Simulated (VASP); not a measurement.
# Mg₂Sn: electron bands, by element

Mg₂Sn (space group Fm3̄m, No. 225), with a = 6.739 Å. Computed with r²SCAN in VASP (a plane-wave cutoff of 350 eV and 6 × 6 × 6 k-points). The size of the dots shows how much of each state lies on each element, as shares of the weight projected on atoms.

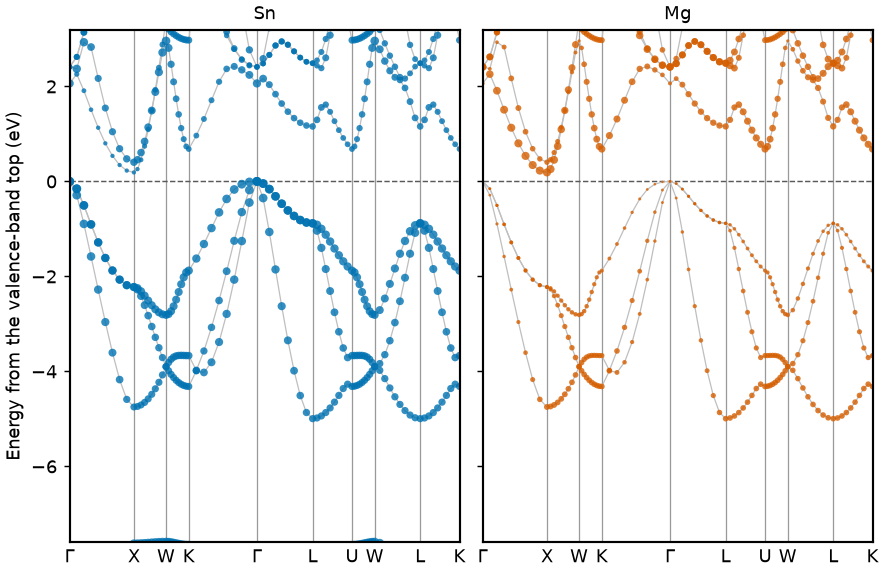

At the valence-band top, at Γ, 93 % of the weight lies on Sn and 7 % on Mg. At the conduction-band bottom, at X, 78 % of the weight lies on Mg and 22 % on Sn. On the lines shown, the highest filled state is at Γ, the lowest empty one at X. The gap between them is 0.19 eV and indirect; the smallest vertical gap is 2.04 eV, at L. The run leaves out spin–orbit coupling, which for Sn splits and shifts bands noticeably.

Measured cost: 84 s on 4 MPI ranks of AMD EPYC 7R43 (Zen 3), shared host (VASP, SCF and bands, r2SCAN, Mg2Sn, 3 atoms, k-mesh 6×6×6, cutoff 350 eV).
